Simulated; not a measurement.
# Spin waves in InNi₂SbO₆

InNi₂SbO₆ in the trigonal space group R3, with a = 5.286 Å and c = 14.240 Å. Magnons computed with PBE with a Hubbard term (U − J = 6.0 eV on Ni, a chosen value on which the result depends), from exchange couplings between the atomic moments.

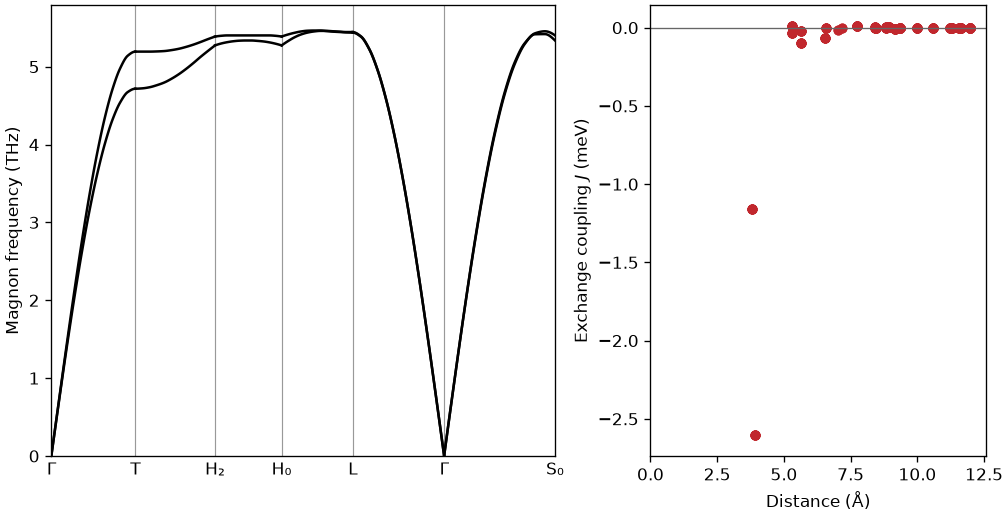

The order computed is antiferromagnetic, with moments of 1.69 μB on Ni. Of the magnetic orders that were compared for this material it has the lowest energy; the real crystal may still order differently. Two branches, one for each magnetic atom of the cell, reach up to 5.46 THz, between H₀ and L, about 45 % of the way from H₀. From Γ towards T the energy starts out roughly in proportion to the wavevector, as it should in an antiferromagnet. The right-hand panel shows the strongest couplings. The largest, −2.6 meV between Ni atoms 3.91 Å apart, favours antiparallel moments. Energies are minus the sum of J e·e′ over all pairs, each counted twice, with unit vectors e. The energy of a magnon is set by couplings divided by the moment that turns. Here that is 2.0 μB an atom, more than the 1.7 μB inside the region counted as the atom: part of the spin density lies outside it. Spin–orbit coupling, which would open a small gap at Γ, is left out.

Measured cost: 13 min on 4 threads of Arm Neoverse V1, shared host (SCF, exchange couplings and bands, from a saved state, PBE+U, spin-polarised, InNi2SbO6, 10 atoms, k-mesh 6×6×6, cutoff 420 eV). The earlier runs whose files it reads are not counted.
